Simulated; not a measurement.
# Phonon branches of Sn

Sn in the cubic space group Fd3̄m, a = 6.654 Å. The phonons were computed with PBE by density-functional perturbation theory on 4 × 4 × 4 wavevectors, at the computed lattice constants. The density of states is smoothed a little.

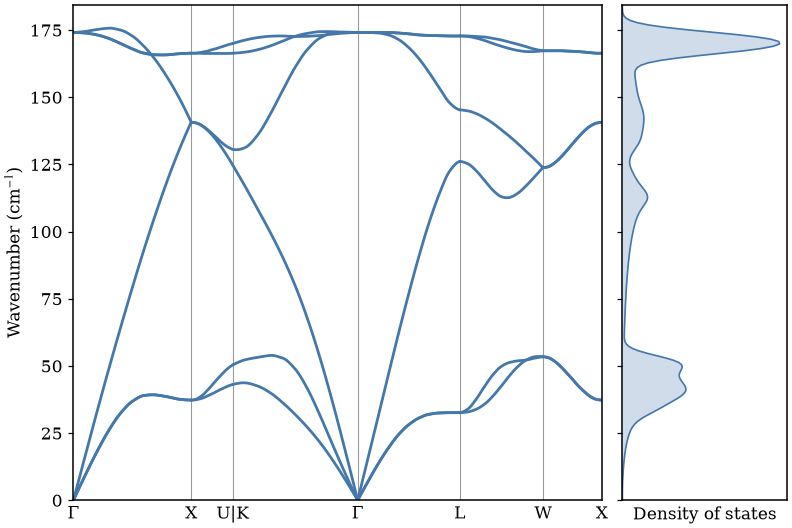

On the lines shown the spectrum ends at 176 cm⁻¹, between Γ and X, about 30 % of the way from Γ. Half of the modes lie below 129 cm⁻¹, and the density of states is highest near 170 cm⁻¹. The slopes of the acoustic branches next to Γ give speeds of sound towards X of 1.9 km/s for the two transverse waves and 3.3 km/s for the longitudinal one.

| point | frequencies (cm⁻¹) |
| --- | --- |
| Γ | 0.0 (3×), 174 (3×) |
| X | 37.3 (2×), 141 (2×), 166 (2×) |
| U, K | 43.1, 50.4, 125, 131, 166, 170 |
| L | 32.6 (2×), 126, 145, 173 (2×) |
| W | 53.4 (2×), 124 (2×), 167 (2×) |

The run (DFPT phonons, PBE, Sn, 2 atoms, k-mesh 16×16×16, cutoff 420 eV, q-mesh 4×4×4) took 13 min on 4 threads of Arm Neoverse V1, shared host.
